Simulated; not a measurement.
# Phonon dispersion of Ta

Ta, cubic, space group Im3̄m (No. 229), a = 3.316 Å. The plot shows phonons computed with PBE from force constants that density-functional perturbation theory gave on 6 × 6 × 6 wavevectors (a plane-wave cutoff of 420 eV and 18 × 18 × 18 k-points), at the computed lattice constants.

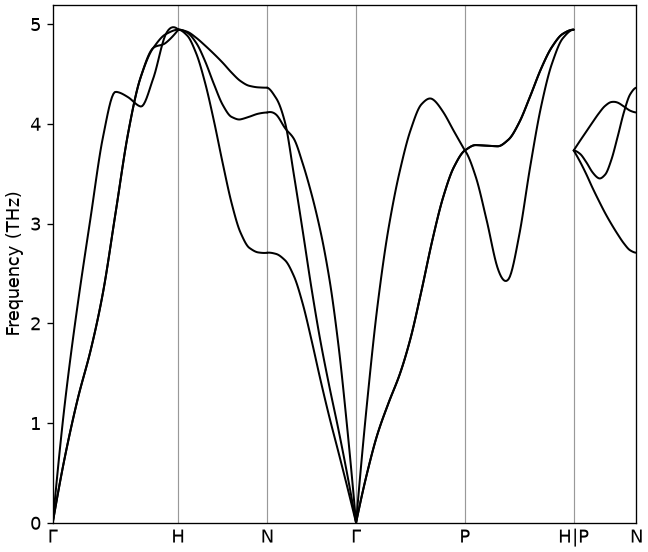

One atom in the primitive cell leaves just the three acoustic branches. On the lines shown the spectrum ends at 4.94 THz, at H. Along Γ–P, for example, the two lowest branches coincide: they are the transverse acoustic pair, which reaches 3.73 THz at P.

```
point  frequencies (THz)
    Γ          0.00 (3×)
    H          4.94 (3×)
    N   2.71, 4.11, 4.36
    P          3.73 (3×)
```

Measured cost: 11 min on 4 threads of Arm Neoverse V2, shared host (DFPT phonons and electron-phonon coupling, PBE, Ta, 1 atom, k-mesh 18×18×18, cutoff 420 eV, q-mesh 6×6×6, dense mesh 24×24×24).
